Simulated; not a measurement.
# Electron bands of MgCl₂

A single layer of MgCl₂ with a hexagonal cell, 2.7 Å from its lowest to its highest nuclei; a = 3.673 Å in the plane. These bands were calculated with the PBE functional (a plane-wave cutoff of 420 eV and 8 × 8 × 1 k-points). Zero is the top of the valence band.

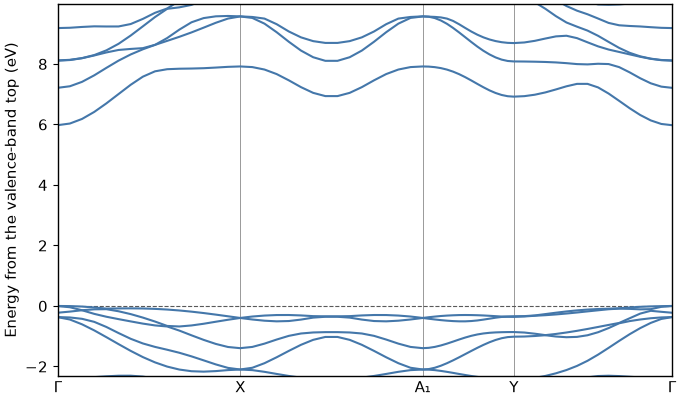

## Questions

1. Where on the path is the highest filled state?
2. Where is the bottom of the conduction band?
3. Is the gap on this path direct, and how large is it?

## Answers

1. At Γ.
2. At Γ.
3. Direct, 5.98 eV.

PBE as a rule gives too small a gap, so the measured one is probably larger.

Measured cost: 0.87 s on 4 threads of AMD EPYC 9R45 (Zen 5), shared host (SCF and bands, PBE, MgCl2, 3 atoms, k-mesh 8×8×1, cutoff 420 eV).
